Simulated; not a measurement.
# Optical absorption of AlN by r²SCAN, LDA and PBE

AlN (space group P6₃mc, No. 186); a = 3.113 Å and c = 4.981 Å. The same cell was run with r²SCAN, LDA and PBE on 12 × 12 × 6 k-points, from independent transitions between the bands. The plot shows ε₂ for a field along the optic axis.

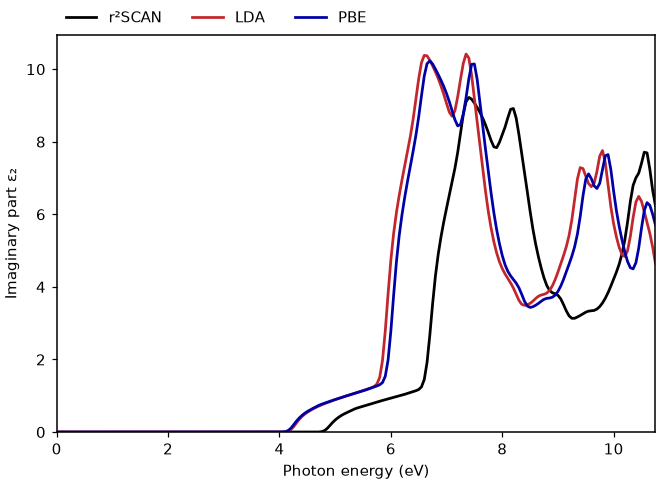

| functional | smallest vertical gap (eV) | ε∞, field along the optic axis |
| --- | --- | --- |
| r²SCAN | 4.86 | 4.29 |
| LDA | 4.24 | 4.85 |
| PBE | 4.21 | 4.77 |

r²SCAN opens the widest vertical gap, 4.86 eV, 0.65 eV more than PBE, and has the lowest ε∞. Moved up by 0.75 eV, the curve of PBE stays within 15 % of the tallest peak from that of r²SCAN. Small bumps can be left over from the k-mesh. The attraction between electron and hole is left out; it would move strength to lower energies. Local fields are left out. All of these functionals as a rule give too small a gap.

Values given without a source come from calculations.

What the underlying runs cost (SCF and optical response, AlN, 4 atoms, k-mesh 8×8×5, dense mesh 12×12×6), all on 4 threads of Arm Neoverse V1, shared host:

| level | cutoff | wall time |
| --- | --- | --- |
| PBE | 420 eV | 14 s |
| r2SCAN | 500 eV | 20 s |
| LDA | 420 eV | 20 s |
